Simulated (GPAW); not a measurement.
# Cu K-edge XANES of Cu2Se (Berzelianite, F-43m), part 3 of 4

What does one-electron theory with a core hole give for the Cu K edge of Cu2Se (Berzelianite, F-43m)?

GPAW 26.7.0; X-ray absorption from dipole matrix elements to empty bands, plane-wave PAW PBE.

So far. Step 7 (Spectrum with XCH, Cu atom 3): Main maxima below 30 eV (height): 4.4 eV (1.36), 7.6 eV (0.92), 11.4 eV (1.56), 16.6 eV (1.18) and 26.2 eV (1.00).  Step 7 (Spectrum with XCH, Cu atom 3): The total-energy difference is 9010.24 eV. With the free-atom term of -29.93 eV for this edge, the photon energy is 8980.31 eV.

The database entry behind the starting cell is an old determination (1945), so it need not match the best structure at ambient conditions.

### 8. Spectrum with HCH, Cu atom 2

The holes are 7.2 Å apart. The data set carries half a charge, which charge=0 leaves uncompensated but for the background. Half a hole is Slater's transition state, a compromise that weakens the attraction. After the field has converged, empty bands are computed with the density fixed and the dipole matrix elements are summed.

Changed against the first core-hole run: core hole from full to half.

Contents of xas.py:

```python
import numpy as np
from ase import Atoms
from ase.parallel import parprint, paropen
from gpaw import GPAW, PW, FermiDirac, Mixer, MixerDif, setup_paths
from gpaw.test import gen
setup_paths.insert(0, '.')
gen('Cu', name='hch1s', xcname='PBE', corehole=(1, 0, 0.5), write_xml=True)
from gpaw.mpi import world
world.barrier()

atoms = Atoms('Se6Cu12',
    cell=[[2.92, 5.84, 2.92],
     [5.84, -2.92, -2.92],
     [2.92, 2.92, -5.84]],
    scaled_positions=[[0, 0, 0],
     [0.5, 0.16666667, 0.16666667],
     [0, 0.33333333, 0.33333333],
     [0.5, 0.5, 0.5],
     [0, 0.66666667, 0.66666667],
     [0.5, 0.83333333, 0.83333333],
     [0.75, 0.25, 0.75],
     [0.25, 0.41666667, 0.91666667],
     [0.75, 0.58333333, 0.08333333],
     [0.25, 0.75, 0.25],
     [0.75, 0.91666667, 0.41666667],
     [0.25, 0.08333333, 0.58333333],
     [0.125, 0.375, 0.625],
     [0.625, 0.54166667, 0.79166667],
     [0.125, 0.70833333, 0.95833333],
     [0.625, 0.875, 0.125],
     [0.125, 0.04166667, 0.29166667],
     [0.625, 0.20833333, 0.45833333]],
    pbc=True)
atoms.calc = calc = GPAW(legacy_gpaw=True, mode=PW(430), xc='PBE', setups={6: 'hch1s'},
    kpts={'size': (4, 4, 4), 'gamma': True}, occupations=FermiDirac(0.1),
    charge=0, mixer=Mixer(0.1, 5, 50), maxiter=150,
    convergence={'density': 0.0001}, txt='scf.txt')
energy = atoms.get_potential_energy() + calc.get_reference_energy()
ef = calc.get_fermi_level()
out = dict(energy=energy, fermi=ef, forces=atoms.get_forces().tolist())
parprint(f'all-electron energy {energy:.4f} eV, Fermi level {ef:.4f} eV')
ev = np.array([[calc.get_eigenvalues(k, s) for k in range(len(calc.get_ibz_k_points()))] for s in range(calc.get_number_of_spins())])
out['homo'], out['lumo'], out['counts'] = ev[ev < ef].max(), ev[ev > ef].min(), sorted(set((ev < ef).sum((0, 2)).tolist()))
out['filled'] = (ev[:, 0] < ef).sum(1).tolist()

from ase.units import Ha
from gpaw.xas import dipole_matrix_elements
nb = int(calc.get_number_of_electrons() / 2) + 180
top, nb = nb, nb + 8 + nb // 12
nscf = calc.fixed_density(kpts={'size': (4, 5, 5), 'gamma': True}, nbands=nb,
    convergence={'bands': top, 'eigenstates': 1e-5}, maxiter=60, txt='nscf.txt')
cell = atoms.cell.array
ops = [cell.T @ U.T @ np.linalg.inv(cell.T) for U in nscf.wfs.kd.symmetry.op_scc]
E = np.arange(-6, 34, 0.1)
fwhm = np.interp(E, [4, 25], [1.55, 3.5])
Y, X, zero, highest = 0, 0, 1e9, 1e9
for spin in range(nscf.get_number_of_spins()):
    wfs = nscf.wfs
    A = dipole_matrix_elements(wfs.setups[6])
    eps = np.zeros((wfs.kd.nibzkpts, nb))
    d = np.zeros((3, A.shape[1], wfs.kd.nibzkpts, nb), complex)
    for kpt in wfs.kpt_u:
        if kpt.s == spin and 6 in kpt.P_ani:
            eps[kpt.k] = kpt.eps_n * Ha
            d[:, :, kpt.k] = (kpt.weight * wfs.nspins / 2) ** 0.5 * np.inner(A, kpt.P_ani[6])
    world.sum(eps)
    world.sum(d)
    T = np.einsum('amkn,bmkn->abkn', d, d.conj()).real
    T = sum(np.einsum('ai,ijkn,bj->abkn', R, T, R) for R in ops) / len(ops)
    empty = eps > ef
    zero, highest = min(zero, eps[empty].min()), min(highest, eps[:, top - 1].min())
    lines = [(eps, T, empty)] if spin == 0 else lines + [(eps, T, empty)]
for eps, T, empty in lines:
    f = np.einsum('aakn->akn', T).reshape(3, -1)
    x = eps.ravel() - zero
    w = np.interp(x, E, fwhm) / 2.35482
    g = np.exp(-0.5 * ((E[:, None] - x) / w) ** 2) / (w * (2 * np.pi) ** 0.5)
    Y = Y + (f * empty.ravel()) @ g.T
    X = X + (f * ~empty.ravel()) @ g.T
out.update(E=E.round(2).tolist(), xas=Y.tolist(), xes=X.tolist(), zero=zero, valid=highest - zero, nk=len(eps), nb=nb)
for i in range(0, len(E), 10):
    parprint(f'{E[i]:7.2f}', *(f'{v:10.3e}' for v in Y[:, i]))
import json
with paropen('out.json', 'w') as f:
    json.dump(out, f)
```

Started as:

```bash
OMP_NUM_THREADS=1 mpirun -n 4 gpaw python xas.py
```

Numbers of over 12 decimals in the logs are rounded to 6 here.

Log:

```text
Input parameters:
  convergence: {density: 0.0001}
  kpts: {gamma: True,
         size: (4, 4, 4)}
  maxiter: 150
  mixer: {backend: pulay,
          beta: 0.1,
          method: separate,
          nmaxold: 5,
          weight: 50}
  mode: {ecut: 430.0,
         name: pw}
  occupations: {fixmagmom: False,
                name: fermi-dirac,
                width: 0.1}
  setups: {6: hch1s}
  xc: PBE

Initialize ...

[...]
*d    :     0.566186
--------------------------------

Diagonalizing with gridspacing h=0.050

state   all-electron     PAW
-------------------------------
4s:      -0.324515    -0.324627
4p:      -0.140477    -0.140534
3d:      -0.433814    -0.434252
*f:                    0.027916
-------------------------------
all-electron energy -932482.5260 eV, Fermi level 6.8203 eV
[...]
32.00  1.796e-07  1.799e-07  1.796e-07
  33.00  1.759e-07  1.762e-07  1.759e-07
[key lines of the parts left out:]
Converged after 16 iterations.
Dipole moment: (-4.930461, -3.914154, -4.930461) |e|*Ang
Free energy:    -69.582856
Fermi level: 6.82028
```

The job ended after 10 min (4 MPI ranks of Arm Neoverse V2, shared host; peak memory 0.85 GiB; 40 min of CPU time).

```tsv
E (eV)	first run	this run
-2.0	0.00	0.00
-1.0	0.01	0.00
0.0	0.16	0.07
1.0	0.52	0.35
2.0	0.67	0.52
3.0	1.06	0.72
4.0	1.56	1.23
5.0	1.34	1.51
6.0	1.06	1.17
7.0	1.11	1.15
8.0	0.98	1.14
9.0	0.84	0.94
10.0	0.85	0.91
11.0	0.85	0.92
12.0	0.81	0.89
13.0	0.80	0.84
14.0	0.89	0.88
15.0	1.01	0.99
16.0	1.09	1.10
17.0	1.18	1.19
18.0	1.29	1.31
19.0	1.32	1.43
20.0	1.16	1.39
21.0	0.91	1.15
22.0	0.76	0.91
23.0	0.74	0.81
24.0	0.78	0.82
25.0	0.85	0.88
26.0	0.91	0.94
27.0	0.97	1.01
28.0	1.02	1.06
29.0	1.06	1.11
30.0	1.05	1.13
31.0	1.02	1.12
32.0	1.00	1.09
```

Against the first run the r.m.s. difference is 13 %. A shift of +0.6 eV leaves 7 %. The highest intensity below 24 eV goes from 4.2 eV (1.60) to 4.8 eV (1.52).

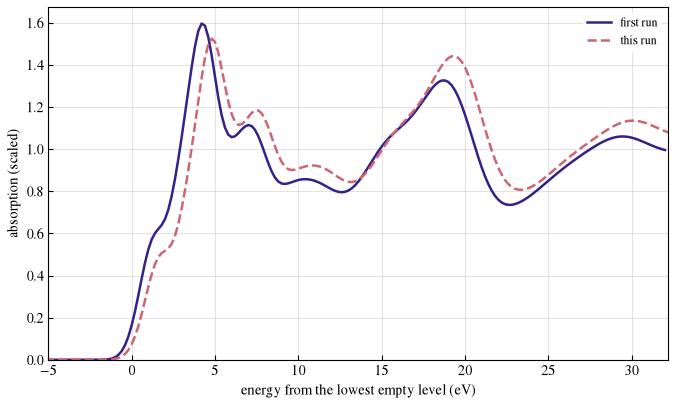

The effect of the change (core hole from full to half).

### 9. Reference energy of the cell

The cell and mesh change for the next run, so it gets a reference energy of its own.

Contents of scf.py:

```python
import numpy as np
from ase import Atoms
from ase.parallel import parprint, paropen
from gpaw import GPAW, PW, FermiDirac, Mixer, MixerDif, setup_paths
from gpaw.test import gen
setup_paths.insert(0, '.')
gen('Cu', name='nch1s', xcname='PBE', corehole=(1, 0, 0), write_xml=True)
from gpaw.mpi import world
world.barrier()

atoms = Atoms('SeCu2',
    cell=[[0, 2.92, 2.92],
     [2.92, 0, 2.92],
     [2.92, 2.92, 0]],
    scaled_positions=[[0, 0, 0],
     [0.5, 0.5, 0.5],
     [0.75, 0.75, 0.75]],
    pbc=True)
atoms.calc = calc = GPAW(legacy_gpaw=True, mode=PW(430), xc='PBE', setups={1: 'nch1s'},
    kpts={'size': (7, 7, 7), 'gamma': True}, occupations=FermiDirac(0.1),
    charge=0, mixer=Mixer(0.1, 5, 50), maxiter=150,
    convergence={'density': 0.0001}, txt='scf.txt')
energy = atoms.get_potential_energy() + calc.get_reference_energy()
ef = calc.get_fermi_level()
out = dict(energy=energy, fermi=ef, forces=atoms.get_forces().tolist())
parprint(f'all-electron energy {energy:.4f} eV, Fermi level {ef:.4f} eV')
ev = np.array([[calc.get_eigenvalues(k, s) for k in range(len(calc.get_ibz_k_points()))] for s in range(calc.get_number_of_spins())])
out['homo'], out['lumo'], out['counts'] = ev[ev < ef].max(), ev[ev > ef].min(), sorted(set((ev < ef).sum((0, 2)).tolist()))
out['filled'] = (ev[:, 0] < ef).sum(1).tolist()
import json
with paropen('out.json', 'w') as f:
    json.dump(out, f)
```

Started as:

```bash
OMP_NUM_THREADS=1 mpirun -n 4 gpaw python scf.py
```

Log:

```text
Input parameters:
  convergence: {density: 0.0001}
  kpts: {gamma: True,
         size: (7, 7, 7)}
  maxiter: 150
  mixer: {backend: pulay,
          beta: 0.1,
          method: separate,
          nmaxold: 5,
          weight: 50}
  mode: {ecut: 430.0,
         name: pw}
  occupations: {fixmagmom: False,
                name: fermi-dirac,
                width: 0.1}
  setups: {1: nch1s}
  xc: PBE

Initialize ...

[...]
*s    :     0.830641
4p(0) :    -0.025646     1.001365
*p    :     0.974354
3d(10):    -0.185175     0.276023
*d    :     0.814825
--------------------------------

Diagonalizing with gridspacing h=0.050

state   all-electron     PAW
-------------------------------
4s:      -0.169359    -0.169444
4p:      -0.025646    -0.025509
3d:      -0.185175    -0.185614
*f:                    0.070264
-------------------------------
all-electron energy -156157.0147 eV, Fermi level 6.8440 eV
[key lines of the parts left out:]
Converged after 17 iterations.
Dipole moment: (2.317566, 2.317566, 2.317566) |e|*Ang
Free energy:    -10.587477
Fermi level: 6.84398
```

The job ended after 6 s (4 MPI ranks; peak memory 0.17 GiB; 24 s of CPU time).

### 10. Spectrum with XCH, Cu atom 2

A smaller cell brings the holes closer; here they are 4.1 Å apart.

Changed against the first core-hole run: supercell atoms from 18 to 3; the field's mesh follows (4×4×4 to 7×7×7).

Contents of xas.py:

```python
import numpy as np
from ase import Atoms
from ase.parallel import parprint, paropen
from gpaw import GPAW, PW, FermiDirac, Mixer, MixerDif, setup_paths
from gpaw.test import gen
setup_paths.insert(0, '.')
gen('Cu', name='fch1s', xcname='PBE', corehole=(1, 0, 1), write_xml=True)
from gpaw.mpi import world
world.barrier()

atoms = Atoms('SeCu2',
    cell=[[0, 2.92, 2.92],
     [2.92, 0, 2.92],
     [2.92, 2.92, 0]],
    scaled_positions=[[0, 0, 0],
     [0.5, 0.5, 0.5],
     [0.75, 0.75, 0.75]],
    pbc=True)
atoms.calc = calc = GPAW(legacy_gpaw=True, mode=PW(430), xc='PBE', setups={1: 'fch1s'},
    kpts={'size': (7, 7, 7), 'gamma': True}, occupations=FermiDirac(0.1),
    charge=-1, mixer=Mixer(0.1, 5, 50), maxiter=150,
    convergence={'density': 0.0001}, txt='scf.txt')
energy = atoms.get_potential_energy() + calc.get_reference_energy()
ef = calc.get_fermi_level()
out = dict(energy=energy, fermi=ef, forces=atoms.get_forces().tolist())
parprint(f'all-electron energy {energy:.4f} eV, Fermi level {ef:.4f} eV')
ev = np.array([[calc.get_eigenvalues(k, s) for k in range(len(calc.get_ibz_k_points()))] for s in range(calc.get_number_of_spins())])
out['homo'], out['lumo'], out['counts'] = ev[ev < ef].max(), ev[ev > ef].min(), sorted(set((ev < ef).sum((0, 2)).tolist()))
out['filled'] = (ev[:, 0] < ef).sum(1).tolist()

from ase.units import Ha
from gpaw.xas import dipole_matrix_elements
nb = int(calc.get_number_of_electrons() / 2) + 33
top = nb
nscf = calc.fixed_density(kpts={'size': (8, 8, 8), 'gamma': True},
    convergence={'eigenstates': 1.0}, txt='nscf.txt')
nscf.diagonalize_full_hamiltonian(nbands=nb)
cell = atoms.cell.array
ops = [cell.T @ U.T @ np.linalg.inv(cell.T) for U in nscf.wfs.kd.symmetry.op_scc]
E = np.arange(-6, 34, 0.1)
fwhm = np.interp(E, [4, 25], [1.55, 3.5])
Y, X, zero, highest = 0, 0, 1e9, 1e9
for spin in range(nscf.get_number_of_spins()):
    wfs = nscf.wfs
    A = dipole_matrix_elements(wfs.setups[1])
    eps = np.zeros((wfs.kd.nibzkpts, nb))
    d = np.zeros((3, A.shape[1], wfs.kd.nibzkpts, nb), complex)
    for kpt in wfs.kpt_u:
        if kpt.s == spin and 1 in kpt.P_ani:
            eps[kpt.k] = kpt.eps_n * Ha
            d[:, :, kpt.k] = (kpt.weight * wfs.nspins / 2) ** 0.5 * np.inner(A, kpt.P_ani[1])
    world.sum(eps)
    world.sum(d)
    T = np.einsum('amkn,bmkn->abkn', d, d.conj()).real
    T = sum(np.einsum('ai,ijkn,bj->abkn', R, T, R) for R in ops) / len(ops)
    empty = eps > ef
    zero, highest = min(zero, eps[empty].min()), min(highest, eps[:, top - 1].min())
    lines = [(eps, T, empty)] if spin == 0 else lines + [(eps, T, empty)]
for eps, T, empty in lines:
    f = np.einsum('aakn->akn', T).reshape(3, -1)
    x = eps.ravel() - zero
    w = np.interp(x, E, fwhm) / 2.35482
    g = np.exp(-0.5 * ((E[:, None] - x) / w) ** 2) / (w * (2 * np.pi) ** 0.5)
    Y = Y + (f * empty.ravel()) @ g.T
    X = X + (f * ~empty.ravel()) @ g.T
out.update(E=E.round(2).tolist(), xas=Y.tolist(), xes=X.tolist(), zero=zero, valid=highest - zero, nk=len(eps), nb=nb)
for i in range(0, len(E), 10):
    parprint(f'{E[i]:7.2f}', *(f'{v:10.3e}' for v in Y[:, i]))
import json
with paropen('out.json', 'w') as f:
    json.dump(out, f)
```

Started as:

```bash
OMP_NUM_THREADS=1 mpirun -n 4 gpaw python xas.py
```

Log:

```text
Input parameters:
  charge: -1
  convergence: {density: 0.0001}
  kpts: {gamma: True,
         size: (7, 7, 7)}
  maxiter: 150
  mixer: {backend: pulay,
          beta: 0.1,
          method: separate,
          nmaxold: 5,
          weight: 50}
  mode: {ecut: 430.0,
         name: pw}
  occupations: {fixmagmom: False,
                name: fermi-dirac,
                width: 0.1}
  setups: {1: fch1s}
  xc: PBE

[...]
*d    :     0.265584
--------------------------------

Diagonalizing with gridspacing h=0.050

state   all-electron     PAW
-------------------------------
4s:      -0.505388    -0.505531
4p:      -0.286135    -0.286235
3d:      -0.734416    -0.734846
*f:                   -0.019789
-------------------------------
all-electron energy -147147.0743 eV, Fermi level 7.9661 eV
[...]
32.00  1.641e-07  1.641e-07  1.641e-07
  33.00  1.648e-07  1.648e-07  1.648e-07
[key lines of the parts left out:]
Converged after 18 iterations.
Dipole moment: (2.287773, 2.287773, 2.287773) |e|*Ang
Free energy:    -17.899688
Fermi level: 7.96609
```

Run time: 24 s. Hardware: 4 MPI ranks; peak memory 0.31 GiB; 96 s of CPU time.

These settings depart from the first run's and aren't meant as converged.

The scaled spectrum changes by 11 % r.m.s. The highest intensity below 24 eV goes from 4.2 eV (1.60) to 3.6 eV (1.43).

```tsv
E (eV)	first run	this run
-2.0	0.00	0.00
-0.5	0.06	0.15
1.0	0.52	0.44
2.5	0.82	1.00
4.0	1.56	1.36
5.5	1.13	1.24
7.0	1.11	1.09
8.5	0.88	0.81
10.0	0.85	0.78
11.5	0.83	0.84
13.0	0.80	0.90
14.5	0.95	0.99
16.0	1.09	1.10
17.5	1.23	1.32
19.0	1.32	1.21
20.5	1.04	0.84
22.0	0.76	0.77
23.5	0.76	0.83
25.0	0.85	0.93
26.5	0.94	0.99
28.0	1.02	1.03
29.5	1.06	1.04
31.0	1.02	0.99
```

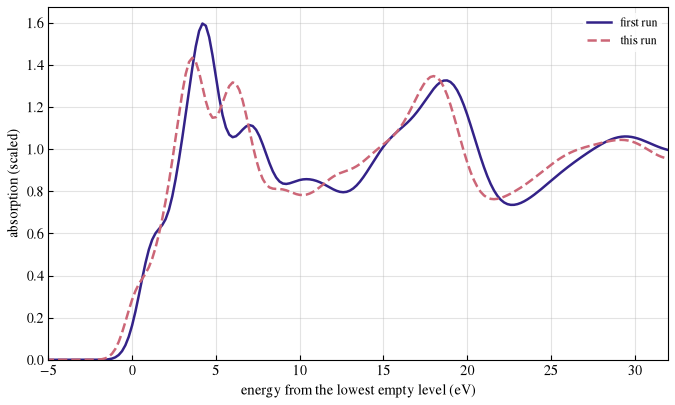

This run beside the first core-hole run.

(Continued in part 4 of 4.)

[Banner, clock and machine lines of the logs are left out without a mark of their own.]

[Logs are printed without paths, hosts, clocks, repeated set-up lines and the standing remarks that a program may print on its own settings, such as how far it seeks lower states.]

[Hosts, paths, dates, database ids (printed as entryN), source tags and the programs' standing remarks are cut or masked in the printed files.]

[Lists of maxima count a maximum above −3 eV only where it reaches 4 % of the highest in the window and stands out from its surroundings by 2 % of it (1.5 % where it reaches 55 %); shoulders and weaker maxima are passed over, and of the rest the first, up to two pre-edge ones and the few strongest are named.]
